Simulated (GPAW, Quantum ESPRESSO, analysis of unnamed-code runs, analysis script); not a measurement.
# AlP (F-43m):Be_Al, transition levels from a 54-atom cell (GPAW)

At which Fermi levels does Be_Al in AlP (F-43m) change its charge? Model: a cell of 54 host atoms with 1 Al taken out and 1 Be put in.

Main program and level: GPAW 26.7.0; GPAW plane-wave PAW DFT, PBEsol.

### Step 1. Starting point

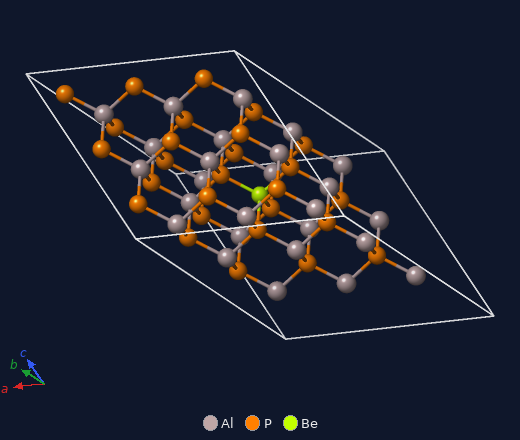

Start, viewed from a free direction; aluminium light grey, phosphorus orange, beryllium green.

The cell holds 54 atoms: 26 Al, 27 P and 1 Be. Its edges and angles: a = 11.598 Å, b = 11.598 Å, c = 11.598 Å, α = 60.0°, β = 60.0°, γ = 60.0°. It derives from AlP (space group F-43m). Nearest the centre at fractional (0.333, 0.667, 0.667): Be35 at 0.00 Å, P30 at 2.37 Å, P34 at 2.37 Å, P18 at 2.37 Å, P36 at 2.37 Å, Al23 at 3.87 Å, Al31 at 3.87 Å, Al5 at 3.87 Å.

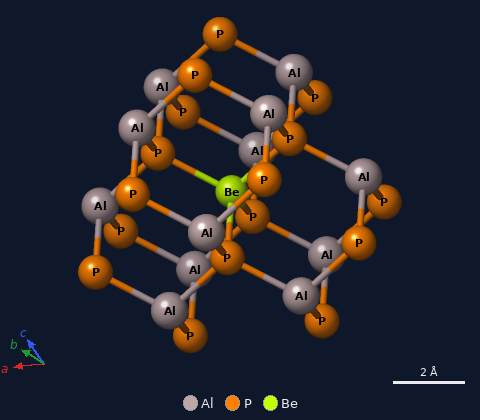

The atoms within 5 Å of the centre.

As a file:

```xyz
54
Lattice="0.0000 8.2014 8.2014 8.2014 0.0000 8.2014 8.2014 8.2014 0.0000" Properties=species:S:1:pos:R:3 pbc="T T T"
Al    0.0000    0.0000    0.0000
P     1.3669    1.3669    1.3669
Al    2.7338    2.7338    0.0000
P     4.1007    4.1007    1.3669
Al    5.4676    5.4676    0.0000
P     6.8345    6.8345    1.3669
Al    2.7338    0.0000    2.7338
P     4.1007    1.3669    4.1007
Al    5.4676    2.7338    2.7338
P     6.8345    4.1007    4.1007
Al    8.2014    5.4676    2.7338
P     9.5683    6.8345    4.1007
Al    5.4676    0.0000    5.4676
P     6.8345    1.3669    6.8345
Al    8.2014    2.7338    5.4676
P     9.5683    4.1007    6.8345
Al   10.9352    5.4676    5.4676
P    12.3020    6.8345    6.8345
Al    0.0000    2.7338    2.7338
P     1.3669    4.1007    4.1007
Al    2.7338    5.4676    2.7338
P     4.1007    6.8345    4.1007
Al    5.4676    8.2014    2.7338
P     6.8345    9.5683    4.1007
Al    2.7338    2.7338    5.4676
P     4.1007    4.1007    6.8345
Al    5.4676    5.4676    5.4676
P     6.8345    6.8345    6.8345
Al    8.2014    8.2014    5.4676
P     9.5683    9.5683    6.8345
Al    5.4676    2.7338    8.2014
P     6.8345    4.1007    9.5683
Al    8.2014    5.4676    8.2014
P     9.5683    6.8345    9.5683
Be   10.9352    8.2014    8.2014
P    12.3020    9.5683    9.5683
Al    0.0000    5.4676    5.4676
P     1.3669    6.8345    6.8345
Al    2.7338    8.2014    5.4676
P     4.1007    9.5683    6.8345
Al    5.4676   10.9352    5.4676
P     6.8345   12.3020    6.8345
Al    2.7338    5.4676    8.2014
P     4.1007    6.8345    9.5683
Al    5.4676    8.2014    8.2014
P     6.8345    9.5683    9.5683
Al    8.2014   10.9352    8.2014
P     9.5683   12.3020    9.5683
Al    5.4676    5.4676   10.9352
P     6.8345    6.8345   12.3020
Al    8.2014    8.2014   10.9352
P     9.5683    9.5683   12.3020
Al   10.9352   10.9352   10.9352
P    12.3020   12.3020   12.3020
```

Screening for the image-charge correction: ε∞ = 8.58, ε0 = 10.80, from a response run on this crystal (DFPT, PBEsol, ph.x of Quantum ESPRESSO) at that run's own cell.

The cell's shortest repeat is 11.6 Å.

### Step 2. GPAW: the charge states

Each charge needs its own total energy at its own relaxed structure. GPAW starts from the structures that Quantum ESPRESSO relaxed in the same cell. A uniform background keeps charged cells neutral.

Method: GPAW plane-wave PAW DFT, PBEsol. One state in full; the table below says how the others differ.

run.py

```python
import numpy as np
from ase.io import read, write
from ase.parallel import parprint, world
from gpaw import GPAW, PW
from gpaw import setup_paths
from ase.optimize import BFGS

setup_paths.insert(0, '.')
atoms = read('POSCAR')
calc = GPAW(mode=PW(550),
            xc='PBEsol',
            kpts=[[0.25, 0.25, 0.25]],
            charge=-1,
            occupations={'name': 'fermi-dirac', 'width': 0.001},
            nbands=116,
            convergence={'density': 1e-05, 'forces': 0.001},
            maxiter=150,
            symmetry='off',
            txt='gpaw.txt')
atoms.calc = calc
opt = BFGS(atoms, trajectory='relax.traj', logfile='-')
done = opt.run(fmax=0.025, steps=80)
parprint('Converged:', done)
energy = atoms.get_potential_energy()
forces = atoms.get_forces()
parprint(f'Energy: {energy:.6f} eV, largest force {np.linalg.norm(forces, axis=1).max():.4f} eV/A')
calc.write('gs.gpw')
write('final.xyz', atoms)
for s in range(calc.get_number_of_spins()):
    parprint('Levels (eV), spin', s, calc.get_eigenvalues(kpt=0, spin=s)[-16:].round(3))
field = calc.get_electrostatic_potential()
if world.rank == 0:
    np.save('potential.npy', field)
field = calc.get_pseudo_density()
if world.rank == 0:
    np.save('density.npy', field)
```

POSCAR

```
Al P  Al P  Al P  Al P  Al P  Al P  Al P  Al P  Al P  Al P  Al P  Al P  Al P  Al P  Al P  Al P  Al P  Be P  Al P  Al P  Al P  Al P  Al P  Al P  Al P  Al P  Al P 
 1.0000000000000000
     0.0000000000000000    8.2013631478790092    8.2013631478790092
     8.2013631478790092    0.0000000000000000    8.2013631478790092
     8.2013631478790092    8.2013631478790092    0.0000000000000000
 Al  P   Al  P   Al  P   Al  P   Al  P   Al  P   Al  P   Al  P   Al  P   Al  P   Al  P   Al  P   Al  P   Al  P   Al  P   Al  P   Al  P   Be  P   Al  P   Al  P   Al  P   Al  P   Al  P   Al  P   Al  P   Al  P   Al  P  
   1   1   1   1   1   1   1   1   1   1   1   1   1   1   1   1   1   1   1   1   1   1   1   1   1   1   1   1   1   1   1   1   1   1   1   1   1   1   1   1   1   1   1   1   1   1   1   1   1   1   1   1   1   1
Direct
  0.0005398357194334 -0.0006280799543736 -0.0006136109309100
  0.0836152308403613  0.0832419149127094  0.0833264583887626
[... 2 atom lines left out ...]
  0.0027377964514757 -0.0059044277314090  0.6682158777204976
[... 11 atom lines left out ...]
  0.0028856719459088  0.6683279966226970  0.6685289404881293
  0.0983204867105034  0.7453850164697189  0.7457682015990545
[... 4 atom lines left out ...]
  0.3351549238558023 -0.0065374172686917  0.6681553322870044
[... 5 atom lines left out ...]
  0.3350951479205517  0.3357536331317303  0.6686706417778875
  0.4123303023796147  0.4306387281030015  0.7461404671532766
  0.3352283004230510  0.6682628711476404 -0.0064832006985016
[... 1 atom line left out ...]
  0.3354321219961563  0.6686748615386415  0.3360197067487106
  0.4128053569612332  0.7457849443273232  0.4312691495475527
  0.3331098617931770  0.6655722998974504  0.6661755763243803
  0.4117421521235029  0.7442577187880161  0.7443944949897736
[... 16 atom lines left out ...]
  0.6608239553145039  0.6681301835396731  0.6680787065438496
  0.7509773182674743  0.7491793564464791  0.7492258298168472
```

Started as:

```
gpaw-setup -f PBEsol Al Be P
OMP_NUM_THREADS=1 mpirun -n 8 gpaw python run.py > stdout
```

Log:

```text
[shortened: banners, details of potentials and solvers, and blank lines are left out]
Input parameters:
  mode=PW(ecut=550.0),
  charge=-1,
  convergence={'density': 1e-05, 'forces': 0.001},
  kpts=KPoints(kpts=array([[0.25, 0.25, 0.25]])),
  maxiter=150,
  nbands=116,
  occupations=Occupations(name='fermi-dirac', width=0.001),
  symmetry=Symmetry(point_group=False, time_reversal=False),
  xc=XC(name='PBEsol')
Atoms  # Å, Bohr magnetons
|    | symbol |         x |         y |         z |    initial magnetic moments |
|  0 |     Al | -0.010184 | -0.000605 | -0.000724 | ( 0.0000,  0.0000,  0.0000) |
[...]
Unit cell  # Å
| periodic |        x |        y |        z |   lengths |    angles |
|      yes | 0.000000 | 8.201363 | 8.201363 | 11.598479 | 60.000000 |
|      yes | 8.201363 | 0.000000 | 8.201363 | 11.598479 | 60.000000 |
|      yes | 8.201363 | 8.201363 | 0.000000 | 11.598479 | 60.000000 |
Number of symmetries: 1
|   | kind |            matrix            |
| 0 |  E   |  1, 0, 0,  0, 1, 0,  0, 0, 1 |
BZ-sampling:
  Number of BZ points: 1
  Number of IBZ points: 1
K-points  # in reciprocal-cell coordinates
|   |                                coordinates |     weight |
| 0 | (  0.25000000,   0.25000000,   0.25000000) | 1.00000000 |
Plane wave coefficients: 32295
Cutoff: 550.0 eV
Spin-components: 1 (collinear spins)
Bands:           116
Projectors:      270
Spin-degeneracy: 2
Datatype:        complex128
Density:
  Valence electrons: 215.0
  Components: 1
  Grid points: [63 63 63]
  Charge: -1.0  # |e|
Potential:
  Grid points: [63 63 63]
species:
  Al:
    valence: 3
[...]
|iter:   2| | -291.609418 | -1.98 | -0.78 |      |
|iter:   3| | -285.762997 | -1.33 | -0.81 |      |
|iter:   4| | -286.409437 | -1.29 | -1.46 |      |
[...]
|iter:  12| | -285.217143c| -7.59c| -4.54 |      |
|iter:  13| | -285.217143c| -8.15c| -5.00 |      |
|iter:  14| | -285.217143c| -8.61c| -5.53c|      |
|iter:  15| | -285.217143c| -9.27c| -5.75c|-3.73c|
Converged in 15 steps
[...]
Energy contributions relative to reference atoms: (reference = -422484.924493)
Energy contributions:
  Kinetic:         401.465313
  Coulomb:        -338.885723
  Zero:             -0.518374
  External:          0.000000
  Xc:             -347.278360
  Entropy:          -0.000000
[...]
Free energy:    -285.217143
  Extrapolated:   -285.217143
[...]
Fermi level: 5.551
[...]
| band index |      eig [eV] | occ [0-2] |
|          0 |        -7.265 |     2.000 |
[...]
Gap: 2.023 eV
[...]
Forces  # eV/Ang
|        x |        y |        z |
|  0.00141 | -0.00017 | -0.00120 |  # Al   0
[...]
SCF iterations
|iter     | |      energy | eigst |  dens |force |
[...]
Converged in 8 steps
[...]
Energy contributions relative to reference atoms: (reference = -422484.924493)
Energy contributions:
  Kinetic:         401.263099
  Coulomb:        -338.713031
  Zero:             -0.518400
  External:          0.000000
  Xc:             -347.249367
  Entropy:          -0.000000
[...]
Free energy:    -285.217699
  Extrapolated:   -285.217699
[...]
Fermi level: 5.551
[...]
| band index |      eig [eV] | occ [0-2] |
|          0 |        -7.265 |     2.000 |
[...]
Gap: 2.021 eV
[...]
Forces  # eV/Ang
|        x |        y |        z |
| -0.00030 |  0.00093 |  0.00073 |  # Al   0
[key lines of the parts left out:]
dipole moment: (160.960519, -29.275196, -29.558849)  # |e|*Ang
```

It took 41 s on 8 MPI ranks of AMD EPYC 9B45 (Zen 5), shared host; peak memory 2.8 GiB.

The runs, on 8 MPI ranks of AMD EPYC 9B45 (Zen 5), shared host:

```
charge  moment held (μB)                      k-points    occupations    outcome  force calls  largest force component (eV/Å)     time
    −1           no spin        one point at (¼, ¼, ¼)  0.001 eV wide  converged            3                           0.012     41 s
    −1           no spin  2×2×2 shifted by half a step  0.001 eV wide  converged            1                            0.12  2.9 min
     0                 1        one point at (¼, ¼, ¼)  0.001 eV wide  converged            3                           0.012     90 s
     0                 1  2×2×2 shifted by half a step  0.001 eV wide  converged            1                            0.16  6.7 min
```

### Step 3. Corrections and levels

A charged cell interacts with its periodic copies and the background. The energy of a point charge, screened by the host's static dielectric constant, removes the leading part. The potential at far atoms (Gaussian weight of 0.7 Å), less the host's and less the model's, gives a shift, which enters times the charge.

The host is the defect-free supercell at the same k-points; band edges come from the unit cell, dense mesh. Chemical potentials: Al (fcc), Be (hcp) and P (black phosphorus), in the same program.

GPAW, by state, in eV:

```
charge  moment (μB)  energy over the host, electrons at the valence top  point-charge term  shift at far sites  its spread  correction
    −1            0                                               1.595              0.186              -0.032       0.016       0.218
     0            1                                               1.732              0.000              -0.102       0.016       0.000
```

Potentials at atomic sites for charge −1, some of the atoms:

```
atom  distance from the model charge, at the starting site (Å)  potential less the host's (eV)  point-charge model (eV)
 P36                                                     2.209                           0.277                    0.243
 P30                                                     2.231                           0.264                    0.238
Al33                                                     3.812                          -0.011                    0.015
 Al5                                                     3.817                          -0.018                    0.015
Al21                                                     3.820                          -0.018                    0.014
Al25                                                     3.823                          -0.018                    0.014
 P12                                                     4.523                          -0.063                   -0.027
  P6                                                     4.527                          -0.064                   -0.027
 P48                                                     4.530                          -0.064                   -0.027
 P52                                                     4.533                          -0.064                   -0.028
Al39                                                     5.459                          -0.120                   -0.062
 Al7                                                     5.461                          -0.121                   -0.062
 P54                                                     5.954                          -0.060                   -0.052
 P32                                                     5.956                          -0.061                   -0.052
Al41                                                     6.692                          -0.106                   -0.063
 Al9                                                     6.695                          -0.110                   -0.063
 P10                                                     7.098                          -0.114                   -0.065
  P2                                                     7.101                          -0.113                   -0.077
```

Levels between the charges obtained, the lowest state of each, in eV from the valence top:

```
 level  corrected  uncorrected
(0/−1)      0.081       -0.137
```

Limit set by the element alone; other compounds of these elements are not counted. Chemical potentials from the elements' reference states: Al 0.00 eV, P -1.14 eV, Be 0.00 eV. Formation energies (Al-rich), with the Fermi level at the valence top and at the conduction bottom (gap 1.45 eV):

```
charge  at valence top (eV)  at conduction bottom (eV)  correction included (eV)
     0                 1.62                       1.62                      0.00
    −1                 1.70                       0.25                      0.22
```

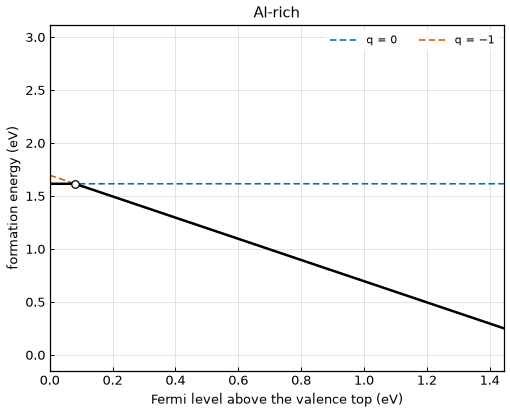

Formation energy against Fermi level; the thick line follows the lowest charge state and circles mark the transition levels.

Limit set by the element alone; other compounds of these elements are not counted. Chemical potentials from the elements' reference states: P 0.00 eV, Al -1.14 eV, Be 0.00 eV. Formation energies (P-rich), with the Fermi level at the valence top and at the conduction bottom (gap 1.45 eV):

```
charge  at valence top (eV)  at conduction bottom (eV)  correction included (eV)
     0                 0.47                       0.47                      0.00
    −1                 0.56                      -0.89                      0.22
```

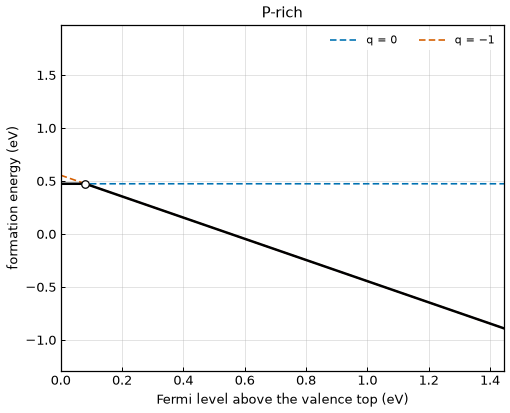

Formation energy against Fermi level; the thick line follows the lowest charge state and circles mark the transition levels.

### Step 4. Summary of results

* gap of the host: 1.45 eV
* formation energy at charge minus 1, Fermi level at the valence top, the exchanged atoms from their elements: 1.70 eV

In words: With GPAW, Be_Al has (0/−1) at 0.08 eV from the valence top, in doubt (see the remarks), in a gap of 1.45 eV (charges −1 to 0 were run). The largest correction, 0.218 eV at charge −1, is 0.186 eV from the point charge and 0.032 eV from the shift. (0/−1) stands at 0.08 eV corrected and at -0.03 eV with the shift of the neutral cell alone; the second value is within 0.25 eV of a band edge or past it. The correction assumes a bound carrier. (0/−1) lies within 0.15 eV of a band edge, inside the error of the method. At charge 0 the farther half of the atoms holds 41 % of the site moments, so the unpaired carrier is spread over the cell. At charge 0 the lowest empty level stands within 0.1 eV of the host's valence top or under it, so that hole isn't clearly bound. At the relaxations' single k-point the defect-free supercell missed the unit cell's energy by 0.09 eV an atom, so the energies were taken again on a 2×2×2 mesh, where forces reach 0.16 eV/Å: the structures are not quite minima there. Under P-rich conditions the lowest formation energy of the charges run is negative for Fermi levels from 0.56 to 1.45 eV. The foreign element is taken from its own standard phase; compounds that it forms with the host's elements would lower its chemical potential, for oxides and fluorides by several eV, and raise these energies as much. What this leaves open: PBEsol makes the gap too small and tends to spread out bound carriers; force components of up to 0.16 eV/Å remain in a run at the final settings.

[Logs are printed without paths, hosts, clocks, repeated set-up lines and the standing remarks that a program may print on its own settings, such as how far it seeks lower states.]

[Hosts, paths, dates, database ids (printed as entryN), source tags and the programs' standing remarks are cut or masked in the printed files.]

[Where a table of states has a column of steps, it counts the stored structures, which are thinned; the runs took as many ionic steps or more.]

[For some hosts the program warned that the k-mesh of the response run may be too coarse for force constants and the static dielectric constant; such warnings are not shown here.]

[This study's Quantum ESPRESSO runs used version 7.5.]
